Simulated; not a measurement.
Geometry relaxation of LiTi₁₉ (part 1 of 2)

System: LiTi₁₉ (slab, 20 atoms in the cell).
Method: DFT LDA, scalar-relativistic, plane waves, PAW, no spin polarisation.

The structure derives from an entry of the Crystallography Open Database. The input holds or restrains some coordinates. Forces given for the steps count only the free coordinates. It belongs to a series of runs on one base structure; here: Li in place of Ti, atoms relaxed. Figures and captions count atoms from 1; the log counts them from 0 in places.

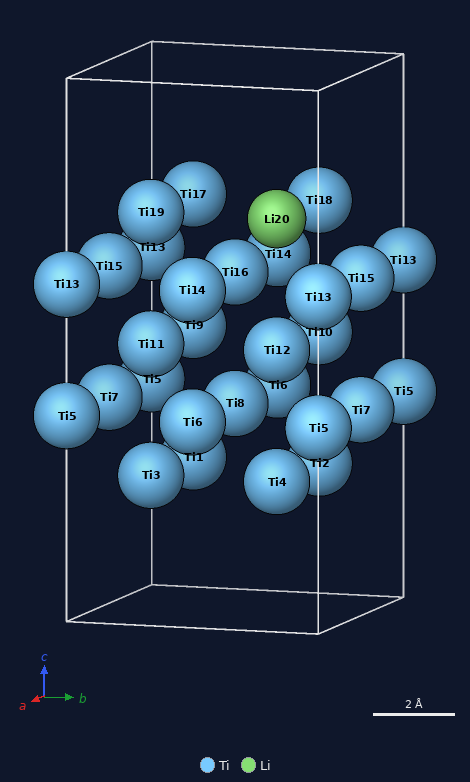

Figure 1. The structure as given in the input (spheres-only view of the cell of the calculation, with the vacuum cut short, seen slightly off an axis; atoms are numbered from 1 in the order of the input). An atom can appear more than once, as a periodic image.

### Input file
```yaml
crystal:
  lattice:
    - [6.564, 0.0, 0.0]
    - [0.0, 6.564, 0.0]
    - [0.0, 0.0, 23.5639999405]
  atoms:
    - { symbol: Ti, position: [0.25, 0.25, 0.3607197429] }
    - { symbol: Ti, position: [0.25, 0.75, 0.3607197429] }
    - { symbol: Ti, position: [0.75, 0.25, 0.3607197429] }
    - { symbol: Ti, position: [0.75, 0.75, 0.3607197429] }
    - { symbol: Ti, position: [0.0, 0.0, 0.4303598714] }
    - { symbol: Ti, position: [0.0, 0.5, 0.4303598714] }
    - { symbol: Ti, position: [0.5, 0.0, 0.4303598714] }
    - { symbol: Ti, position: [0.5, 0.5, 0.4303598714] }
    - { symbol: Ti, position: [0.25, 0.25, 0.5] }
    - { symbol: Ti, position: [0.25, 0.75, 0.5] }
    - { symbol: Ti, position: [0.75, 0.25, 0.5] }
    - { symbol: Ti, position: [0.75, 0.75, 0.5] }
    - { symbol: Ti, position: [0.0, 0.0, 0.5696401286] }
    - { symbol: Ti, position: [0.0, 0.5, 0.5696401286] }
    - { symbol: Ti, position: [0.5, 0.0, 0.5696401286] }
    - { symbol: Ti, position: [0.5, 0.5, 0.5696401286] }
    - { symbol: Ti, position: [0.25, 0.25, 0.6392802571] }
    - { symbol: Ti, position: [0.25, 0.75, 0.6392802571] }
    - { symbol: Ti, position: [0.75, 0.25, 0.6392802571] }
    - { symbol: Li, position: [0.75, 0.75, 0.6392802571] }
basis:
  ecutwfc: 420.0
  fft_grid_basis: typed
kpoints:
  mp_grid: { grid: [4, 4, 1] }
hamiltonian:
  xc: lda
  pseudopotentials: { kind: paw }
scf:
  occupations: { method: gaussian, width: 0.1 }
output:
  forces: true
  eigenvalues: true
efield:
  axis: 3
  dipole_correction: true
  ramp_width: 0.04
relax:
  adjacent_minimum: "off"
  f_tol: 0.04
  max_steps: 40
  constraints: [{ sites: [0, 1, 2, 3, 4, 5, 6, 7] }]
```

Run on 4 threads of Arm Neoverse V1, 24 GiB of memory available, shared host.

Run as:
```bash
dft run input.yaml --threads 4 --pin off --max-ram 8847MiB --backend cpu --events-out ev --progress --plain --runs-dir out
```

### What the program printed
```
Engine: dft, aarch64-unknown-linux-gnu
Pseudopotentials: kind: paw
Pseudopotential: Ti, paw, valence charge 12, recommended cutoff 420 eV (normal), Ti.paw
Pseudopotential: Li, paw, valence charge 3, recommended cutoff 420 eV (normal), Li.paw
Functional definition: SPW92
  exchange = slater_x
  correlation = pw_c
Crystal: 20 atoms, lattice volume = 1015.281 Å³
Basis set: ecut = 420 eV, 19819 PW (Γ)
Bands: 139, of which v1, the nominal top of the filled ones, is band 116 counted from 1 (115 counted from 0)
Symmetry: 8 space group operations
Space group: P4mm (ITA 99), of the structure as read, at distance tolerance 1.0e-4 Å
k-points: 6 of 16
Non-local potential: Ti, projectors of the file, l = 0: 3, l = 1: 2, l = 2: 3, l = 3: 1
Non-local potential: Li, projectors of the file, l = 0: 3, l = 1: 2, l = 2: 1
PAW form: soft (Blöchl's): semilocal exchange-correlation on the pseudo side does not see the compensation charge
PAW frozen core: Ti, regenerated for the run's functional, and the local potential with it (the file was generated under x = pbe(κ = 0.804, μ = 0.2195149727645171), c = pbe(β = 0.06672455060314922))
PAW one-centre angular grid: Ti, 590 points (default); XC on 64 Gauss nodes
PAW one-centre angular grid: Li, 110 points (default); XC on 64 Gauss nodes
Initial density: superposition of atomic densities (neutral atoms: chi_scale 0, normalization atom), corrected by the library's trained network
Initial wavefunctions: pseudopotential atomic-orbital guess
Functional: x = slater, c = lda
SCF iter   1: F=—  HF=-46743.758848 eV  |F-HF|=—  |Δ(HF+E_count)|=         —  Δρ=1.10e-2  dr2=9.21e0  ethr=1.77e-3  p=0.002 e·Å  D=3.36e-4 V/Å  ΔV_dip=-0.01 eV  dr2_dipole=1.08e-2  V_vac-E_F(+/−)=3.68/3.69 eV  ⟨swp⟩=10.5  Hψ=4264  notcnv=0
efield: sawtooth ramp at fractional position 0.9800 (placed from the atoms, in the widest stretch of the axis that holds none; the zero of the levels goes with the place), width 0.0400; the density the first Hamiltonian is built on has a dipole p = 0.002 e·Å; the dipole correction subtracts the counter field D = 3.36e-4 V/Å, which shifts the + side's vacuum level by -0.01 eV against the − side's; the planar-averaged density in the ramp window peaks in size at 2.9e-5 e/Å³
preconditioner: auto → LDOS  [metal: Δε(μ)=0.002 eV  Ē_g=1.897 eV  σ=0.100 eV  W_gap=0.01  n_scr=154 (ndim 8)  ℏωp=10.2 eV  f_vac=0.562  D(μ)=46.06/eV (n_scr^D=388)  β→1.0]
SCF iter   2: F=—  HF=-46743.493141 eV  |F-HF|=—  |Δ(HF+E_count)|=   2.66e-1  Δρ=2.84e-3  dr2=2.25e-1  ethr=1.77e-3  p=0.008 e·Å  D=1.39e-3 V/Å  ΔV_dip=-0.03 eV  dr2_dipole=5.02e-3  V_vac-E_F(+/−)=3.40/3.43 eV  ⟨swp⟩=2.2  Hψ=1039  notcnv=0  defer=21
SCF iter   3: F=—  HF=-46743.491426 eV  |F-HF|=—  |Δ(HF+E_count)|=   1.71e-3  Δρ=1.17e-3  dr2=6.42e-2  ethr=9.73e-5  p=0.015 e·Å  D=2.71e-3 V/Å  ΔV_dip=-0.06 eV  dr2_dipole=5.84e-4  V_vac-E_F(+/−)=3.42/3.48 eV  ⟨swp⟩=2.2  Hψ=1146  notcnv=0  defer=23
SCF iter   4: F=—  HF=-46743.489471 eV  |F-HF|=—  |Δ(HF+E_count)|=   1.96e-3  Δρ=4.27e-4  dr2=5.23e-3  ethr=2.78e-5  p=0.013 e·Å  D=2.26e-3 V/Å  ΔV_dip=-0.05 eV  dr2_dipole=2.52e-5  V_vac-E_F(+/−)=3.41/3.46 eV  ⟨swp⟩=1.8  Hψ=923  notcnv=0  defer=23
SCF iter   5: F=—  HF=-46743.489303 eV  |F-HF|=—  |Δ(HF+E_count)|=   1.68e-4  Δρ=1.33e-4  dr2=5.49e-4  ethr=2.26e-6  p=0.012 e·Å  D=2.11e-3 V/Å  ΔV_dip=-0.05 eV  dr2_dipole=8.37e-5  V_vac-E_F(+/−)=3.41/3.46 eV  ⟨swp⟩=2.2  Hψ=1053  notcnv=0  defer=21
SCF iter   6: F=—  HF=-46743.489336 eV  |F-HF|=—  |Δ(HF+E_count)|=   3.24e-5  Δρ=6.57e-5  dr2=9.07e-5  ethr=2.38e-7  p=0.011 e·Å  D=2.01e-3 V/Å  ΔV_dip=-0.05 eV  dr2_dipole=4.52e-7  V_vac-E_F(+/−)=3.41/3.46 eV  ⟨swp⟩=2.2  Hψ=957  notcnv=0  defer=21
SCF iter   7: F=-46743.489332 eV  HF=-46743.489345 eV  |F-HF|=1.24e-5  |Δ(HF+E_count)|=   8.90e-6  Δρ=1.96e-5  dr2=1.63e-5  ethr=1.73e-8  p=0.011 e·Å  D=1.91e-3 V/Å  ΔV_dip=-0.04 eV  dr2_dipole=3.08e-8  V_vac-E_F(+/−)=3.41/3.46 eV  ⟨swp⟩=19.8  Hψ=3452  notcnv=0
SCF 1 converged in 7 iterations: F = -46743.489332 eV  dr2 = 1.63e-5
  greatest PAW one-centre occupation: 1.000 electrons in one spin orbital (limit 2), on the Li atom at site 19 (counted from 0), in its partial waves of l = 0
relax step   1: F+E_penalty+E_count = -46743.48933222 eV  Δ(F+E_penalty+E_count) = +0.000e0 eV  max|allowed force component| = 1.357e0 eV/Å  Δτ_max = 0.0000 Å  (7 SCF iters, dr2 threshold 4.00e-5 eV, accepted)
Initial density: handed on by an earlier stage of this run
Initial wavefunctions: those handed on with the density
SCF iter   1: F=—  HF=-46744.862033 eV  |F-HF|=—  |Δ(HF+E_count)|=         —  Δρ=1.43e-2  dr2=1.12e1  ethr=3.10e-3  p=0.011 e·Å  D=1.91e-3 V/Å  ΔV_dip=-0.04 eV  dr2_dipole=2.61e-1  V_vac-E_F(+/−)=3.48/3.52 eV  ⟨swp⟩=5.0  Hψ=1829  notcnv=0  defer=5
efield: sawtooth ramp at fractional position 0.9800 (handed on by an earlier solve), width 0.0400; the density the first Hamiltonian is built on has a dipole p = 0.011 e·Å; the dipole correction subtracts the counter field D = 1.91e-3 V/Å, which shifts the + side's vacuum level by -0.04 eV against the − side's; the planar-averaged density in the ramp window peaks in size at 1.8e-6 e/Å³
preconditioner: auto → LDOS  [metal: Δε(μ)=0.003 eV  Ē_g=1.950 eV  σ=0.100 eV  W_gap=0.01  n_scr=154 (ndim 8)  ℏωp=10.2 eV  f_vac=0.571  D(μ)=44.52/eV (n_scr^D=356)  β→1.0]
SCF iter   2: F=—  HF=-46744.443034 eV  |F-HF|=—  |Δ(HF+E_count)|=   4.19e-1  Δρ=6.13e-3  dr2=1.05e0  ethr=3.10e-3  p=0.071 e·Å  D=1.27e-2 V/Å  ΔV_dip=-0.30 eV  dr2_dipole=9.32e-2  V_vac-E_F(+/−)=3.14/3.44 eV  ⟨swp⟩=2.2  Hψ=1268  notcnv=0  defer=34
SCF iter   3: F=—  HF=-46744.338782 eV  |F-HF|=—  |Δ(HF+E_count)|=   1.04e-1  Δρ=2.33e-3  dr2=2.68e-1  ethr=4.53e-4  p=0.031 e·Å  D=5.57e-3 V/Å  ΔV_dip=-0.13 eV  dr2_dipole=1.12e-2  V_vac-E_F(+/−)=3.32/3.45 eV  ⟨swp⟩=2.3  Hψ=1137  notcnv=0  defer=38
SCF iter   4: F=—  HF=-46744.322642 eV  |F-HF|=—  |Δ(HF+E_count)|=   1.61e-2  Δρ=9.77e-4  dr2=4.20e-2  ethr=1.16e-4  p=0.023 e·Å  D=4.11e-3 V/Å  ΔV_dip=-0.10 eV  dr2_dipole=6.59e-3  V_vac-E_F(+/−)=3.35/3.45 eV  ⟨swp⟩=2.0  Hψ=1018  notcnv=0  defer=38
SCF iter   5: F=—  HF=-46744.321333 eV  |F-HF|=—  |Δ(HF+E_count)|=   1.31e-3  Δρ=1.68e-4  dr2=5.22e-4  ethr=1.82e-5  p=0.019 e·Å  D=3.35e-3 V/Å  ΔV_dip=-0.08 eV  dr2_dipole=2.13e-5  V_vac-E_F(+/−)=3.37/3.45 eV  ⟨swp⟩=1.8  Hψ=860  notcnv=0  defer=35
SCF iter   6: F=-46744.321350 eV  HF=-46744.321368 eV  |F-HF|=1.80e-5  |Δ(HF+E_count)|=   3.51e-5  Δρ=5.31e-5  dr2=7.26e-5  ethr=4.33e-8  p=0.016 e·Å  D=2.86e-3 V/Å  ΔV_dip=-0.07 eV  dr2_dipole=8.96e-7  V_vac-E_F(+/−)=3.38/3.45 eV  ⟨swp⟩=17.7  Hψ=4245  notcnv=0
SCF 2 converged in 6 iterations: F = -46744.321350 eV  dr2 = 7.26e-5
[... from here on the iterations of each SCF are left out, up to the last one ...]
relax step   2: F+E_penalty+E_count = -46744.32134985 eV  Δ(F+E_penalty+E_count) = -8.320e-1 eV  max|allowed force component| = 8.509e-1 eV/Å  Δτ_max = 0.1948 Å  (6 SCF iters, dr2 threshold 1.00e-4 eV, accepted)
efield: sawtooth ramp at fractional position 0.9800 (handed on by an earlier solve), width 0.0400; the density the first Hamiltonian is built on has a dipole p = 0.016 e·Å; the dipole correction subtracts the counter field D = 2.86e-3 V/Å, which shifts the + side's vacuum level by -0.07 eV against the − side's; the planar-averaged density in the ramp window peaks in size at 2.3e-6 e/Å³
preconditioner: auto → LDOS  [metal: Δε(μ)=0.020 eV  Ē_g=2.016 eV  σ=0.100 eV  W_gap=0.11  n_scr=154 (ndim 8)  ℏωp=10.2 eV  f_vac=0.578  D(μ)=42.16/eV (n_scr^D=340)  β→1.0]
SCF 3 converged in 7 iterations: F = -46744.848035 eV  dr2 = 2.17e-5
relax step   3: F+E_penalty+E_count = -46744.84803477 eV  Δ(F+E_penalty+E_count) = -5.267e-1 eV  max|allowed force component| = 4.967e-1 eV/Å  Δτ_max = 0.1948 Å  (7 SCF iters, dr2 threshold 4.53e-5 eV, accepted)
efield: sawtooth ramp at fractional position 0.9800 (handed on by an earlier solve), width 0.0400; the density the first Hamiltonian is built on has a dipole p = 0.025 e·Å; the dipole correction subtracts the counter field D = 4.47e-3 V/Å, which shifts the + side's vacuum level by -0.11 eV against the − side's; the planar-averaged density in the ramp window peaks in size at 2.0e-6 e/Å³
preconditioner: auto → LDOS  [metal: Δε(μ)=0.022 eV  Ē_g=2.064 eV  σ=0.100 eV  W_gap=0.12  n_scr=154 (ndim 8)  ℏωp=10.2 eV  f_vac=0.584  D(μ)=37.79/eV (n_scr^D=302)  β→1.0]
SCF 4 converged in 7 iterations: F = -46745.262809 eV  dr2 = 7.40e-6
relax step   4: F+E_penalty+E_count = -46745.26280948 eV  Δ(F+E_penalty+E_count) = -4.148e-1 eV  max|allowed force component| = 4.087e-1 eV/Å  Δτ_max = 0.1919 Å  (7 SCF iters, dr2 threshold 8.41e-5 eV, accepted)
efield: sawtooth ramp at fractional position 0.9800 (handed on by an earlier solve), width 0.0400; the density the first Hamiltonian is built on has a dipole p = 0.034 e·Å; the dipole correction subtracts the counter field D = 6.08e-3 V/Å, which shifts the + side's vacuum level by -0.14 eV against the − side's; the planar-averaged density in the ramp window peaks in size at 1.6e-6 e/Å³
preconditioner: auto → LDOS  [metal: Δε(μ)=0.003 eV  Ē_g=2.106 eV  σ=0.100 eV  W_gap=0.02  n_scr=154 (ndim 8)  ℏωp=10.2 eV  f_vac=0.589  D(μ)=32.26/eV (n_scr^D=260)  β→1.0]
SCF 5 converged in 7 iterations: F = -46745.579301 eV  dr2 = 1.76e-5
relax step   5: F+E_penalty+E_count = -46745.57930125 eV  Δ(F+E_penalty+E_count) = -3.165e-1 eV  max|allowed force component| = 3.309e-1 eV/Å  Δτ_max = 0.1915 Å  (7 SCF iters, dr2 threshold 5.69e-5 eV, accepted)
efield: sawtooth ramp at fractional position 0.9800 (handed on by an earlier solve), width 0.0400; the density the first Hamiltonian is built on has a dipole p = 0.040 e·Å; the dipole correction subtracts the counter field D = 7.10e-3 V/Å, which shifts the + side's vacuum level by -0.17 eV against the − side's; the planar-averaged density in the ramp window peaks in size at 3.0e-6 e/Å³
preconditioner: auto → LDOS  [metal: Δε(μ)=0.062 eV  Ē_g=2.219 eV  σ=0.100 eV  W_gap=0.33  n_scr=154 (ndim 8)  ℏωp=10.2 eV  f_vac=0.596  D(μ)=24.94/eV (n_scr^D=154)  β→1.0]
SCF 6 converged in 8 iterations: F = -46745.782796 eV  dr2 = 6.89e-6
relax step   6: F+E_penalty+E_count = -46745.78279551 eV  Δ(F+E_penalty+E_count) = -2.035e-1 eV  max|allowed force component| = 3.919e-1 eV/Å  Δτ_max = 0.1951 Å  (8 SCF iters, dr2 threshold 7.18e-5 eV, accepted)
efield: sawtooth ramp at fractional position 0.9800 (handed on by an earlier solve), width 0.0400; the density the first Hamiltonian is built on has a dipole p = 0.036 e·Å; the dipole correction subtracts the counter field D = 6.46e-3 V/Å, which shifts the + side's vacuum level by -0.15 eV against the − side's; the planar-averaged density in the ramp window peaks in size at 2.5e-6 e/Å³
preconditioner: auto → LDOS  [metal: Δε(μ)=0.049 eV  Ē_g=2.108 eV  σ=0.100 eV  W_gap=0.27  n_scr=154 (ndim 8)  ℏωp=10.2 eV  f_vac=0.594  D(μ)=29.37/eV (n_scr^D=220)  β→1.0]
SCF 7 converged in 6 iterations: F = -46745.810724 eV  dr2 = 6.19e-6
relax step   7: F+E_penalty+E_count = -46745.81072354 eV  Δ(F+E_penalty+E_count) = -2.793e-2 eV  max|allowed force component| = 1.158e-1 eV/Å  Δτ_max = 0.0708 Å  (6 SCF iters, dr2 threshold 1.00e-4 eV, accepted)
SCF iter   1: F=—  HF=-46745.816839 eV  |F-HF|=—  |Δ(HF+E_count)|=         —  Δρ=1.28e-3  dr2=1.25e-1  ethr=1.86e-4  p=0.031 e·Å  D=5.50e-3 V/Å  ΔV_dip=-0.13 eV  dr2_dipole=2.44e-2  V_vac-E_F(+/−)=3.39/3.52 eV  ⟨swp⟩=2.0  Hψ=1257  notcnv=0  defer=29
efield: sawtooth ramp at fractional position 0.9800 (handed on by an earlier solve), width 0.0400; the density the first Hamiltonian is built on has a dipole p = 0.031 e·Å; the dipole correction subtracts the counter field D = 5.50e-3 V/Å, which shifts the + side's vacuum level by -0.13 eV against the − side's; the planar-averaged density in the ramp window peaks in size at 2.8e-6 e/Å³
preconditioner: auto → LDOS  [metal: Δε(μ)=0.013 eV  Ē_g=2.110 eV  σ=0.100 eV  W_gap=0.07  n_scr=154 (ndim 8)  ℏωp=10.2 eV  f_vac=0.594  D(μ)=28.75/eV (n_scr^D=204)  β→1.0]
SCF iter   2: F=—  HF=-46745.814871 eV  |F-HF|=—  |Δ(HF+E_count)|=   1.97e-3  Δρ=9.76e-4  dr2=3.65e-2  ethr=5.42e-5  p=0.029 e·Å  D=5.26e-3 V/Å  ΔV_dip=-0.12 eV  dr2_dipole=1.48e-3  V_vac-E_F(+/−)=3.40/3.52 eV  ⟨swp⟩=1.8  Hψ=1044  notcnv=0  defer=32
SCF iter   3: F=—  HF=-46745.813153 eV  |F-HF|=—  |Δ(HF+E_count)|=   1.72e-3  Δρ=1.88e-4  dr2=1.70e-3  ethr=1.58e-5  p=0.031 e·Å  D=5.57e-3 V/Å  ΔV_dip=-0.13 eV  dr2_dipole=2.50e-4  V_vac-E_F(+/−)=3.39/3.52 eV  ⟨swp⟩=2.0  Hψ=1004  notcnv=0  defer=32
SCF iter   4: F=—  HF=-46745.813105 eV  |F-HF|=—  |Δ(HF+E_count)|=   4.73e-5  Δρ=7.09e-5  dr2=1.14e-4  ethr=7.35e-7  p=0.031 e·Å  D=5.57e-3 V/Å  ΔV_dip=-0.13 eV  dr2_dipole=1.43e-5  V_vac-E_F(+/−)=3.39/3.52 eV  ⟨swp⟩=2.3  Hψ=1030  notcnv=0  defer=32
SCF iter   5: F=—  HF=-46745.813099 eV  |F-HF|=—  |Δ(HF+E_count)|=   6.16e-6  Δρ=1.70e-5  dr2=5.39e-6  ethr=4.93e-8  p=0.031 e·Å  D=5.58e-3 V/Å  ΔV_dip=-0.13 eV  dr2_dipole=2.26e-7  V_vac-E_F(+/−)=3.39/3.52 eV  ⟨swp⟩=2.0  Hψ=1026  notcnv=0  defer=32
SCF iter   6: F=—  HF=-46745.812931 eV  |F-HF|=—  |Δ(HF+E_count)|=   1.68e-4  Δρ=5.64e-6  dr2=5.84e-7  ethr=2.33e-9  p=0.031 e·Å  D=5.58e-3 V/Å  ΔV_dip=-0.13 eV  dr2_dipole=1.92e-10  V_vac-E_F(+/−)=3.39/3.52 eV  ⟨swp⟩=3.0  Hψ=1247  notcnv=0  defer=32
SCF iter   7: F=-46745.812931 eV  HF=-46745.812931 eV  |F-HF|=3.13e-8  |Δ(HF+E_count)|=   5.54e-7  Δρ=1.89e-6  dr2=7.09e-8  ethr=4.33e-11  p=0.031 e·Å  D=5.57e-3 V/Å  ΔV_dip=-0.13 eV  dr2_dipole=1.23e-10  V_vac-E_F(+/−)=3.39/3.52 eV  ⟨swp⟩=13.5  Hψ=3446  notcnv=0
SCF 8 converged in 7 iterations: F = -46745.812931 eV  dr2 = 7.09e-8
relax step   8: F+E_penalty+E_count = -46745.81293128 eV  Δ(F+E_penalty+E_count) = -2.208e-3 eV  max|allowed force component| = 3.348e-2 eV/Å  Δτ_max = 0.0238 Å  (7 SCF iters, accepted)
```

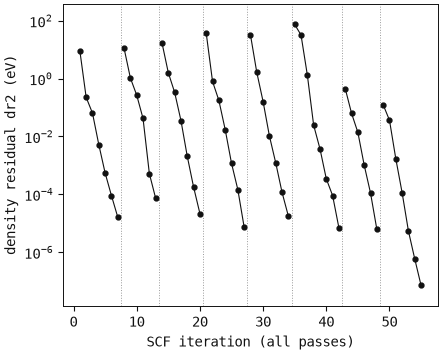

Figure 2. Convergence of the self-consistent field: density residual dr2 against the SCF iteration. The dotted lines part the SCF passes of the relaxation: geometry steps, rejected trials and re-solves on a re-selected basis. The 8 passes take 6 to 8 iterations each, 55 in all.

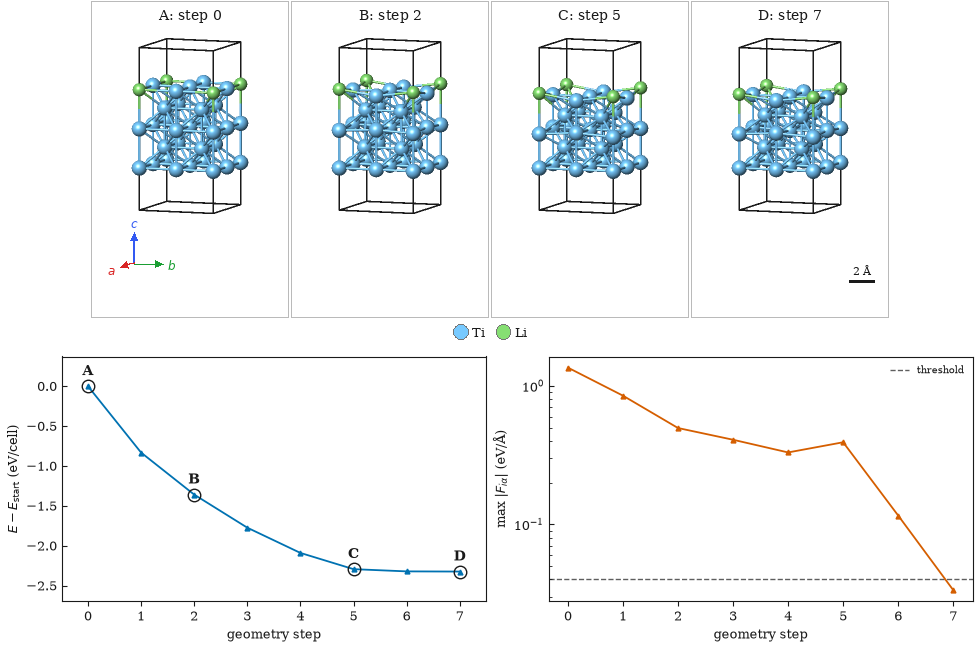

Figure 3. Frames of the restrained relaxation (ball-and-stick view of the cell of the calculation, with the vacuum cut short (origin shifted), seen slightly off an axis) above the curves, on which the letters mark them (the first geometry is step 0 here and step 1 in the log).

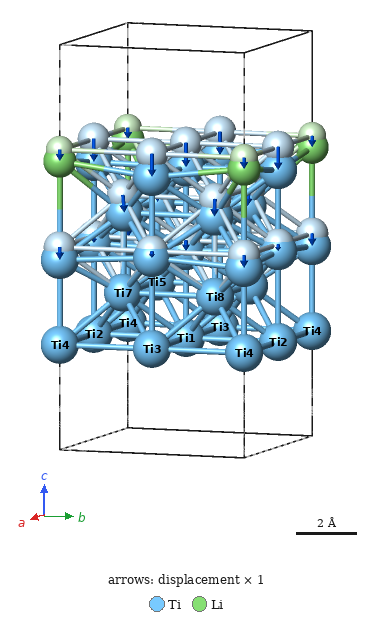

Figure 4. Start (faint) and end (solid) with the displacements as blue arrows, at true length (ball-and-stick view of the cell of the calculation, with the vacuum cut short (origin shifted), seen slightly off an axis). Ti17 moves most: 0.83 Å. By element the largest moves are Ti 0.83 Å, Li 0.38 Å. The cell stays as it was. Distances before and after: Ti5–Ti13 3.282 → 2.685 Å, Ti10–Ti18 3.282 → 2.728 Å, Ti9–Ti17 3.282 → 2.815 Å, Ti4–Ti12 3.282 → 2.855 Å. The energy falls by 2.324 eV per cell of the calculation in 7 geometry steps. The largest force component goes from 1.4 to 0.033 eV/Å. (Atoms are counted from 1 in the order of the input.)

```
SCF converged after 7 iterations
Free energy (F): -46745.812931 eV
Harris-Foulkes:  -46745.812931 eV  (|F-HF|=3.13e-8)
Internal energy: -46745.668529 eV  (E = F + TS)
E sigma→0 (E₀):  -46745.740730 eV
Entropy (-TS):   -0.144403 eV (-7.220 meV/atom)
Fermi energy:    2.014334 eV
Dipole field:    D = 0.005566 V/Å  (p = 0.031231 e·Å, saw-weighted, corrected)
Work function:   Φ+ = 3.3911 eV   Φ− = 3.5222 eV
Levels:          The Fermi level and band energies are counted from a zero that moves with the ramp; work functions are not
--- Per-component energies (eV) ---
  E_band       = -5557.301614
  E_kinetic    = 5210.859377
  E_local      = -234315.422548  (includes V_loc(G=0)·N_el)
  E_nonlocal   = 214.694424
  E_hartree    = 114468.296656
  E_xc         = -1838.591769
  E_vxc        = -2313.860270  (∫ρ·V_xc dr)
  E_paw        = -19010.305478  (= ΣΔE_a)
  E_vpaw       = -3290.745210  (= ΣTr[D̂ρ^β])
  E_aug_tail   = 0.001929  (compensation charges beyond the density's cutoff)
  E_efield     = 0.000087  (sawtooth field / dipole correction)
  E_vefield    = 0.573424  (∫n·V_field dr)
  E_ewald      = 88518.605737
  E_core_change = 6.193056  (= ΣΔE_core)
  E_smearing   = -0.144403  (= −TS)
  E_closure    = 0.000000  (closes the sum)
  Σ components = -46745.812931   (vs F -46745.812931, Δ=0.00e0)
```

Run time: the LDA relaxation behind this (20 atoms in its input) took 4.1 min of wall time on 4 threads of Arm Neoverse V1. The machine was shared, so the time is rough. The program was a development build.
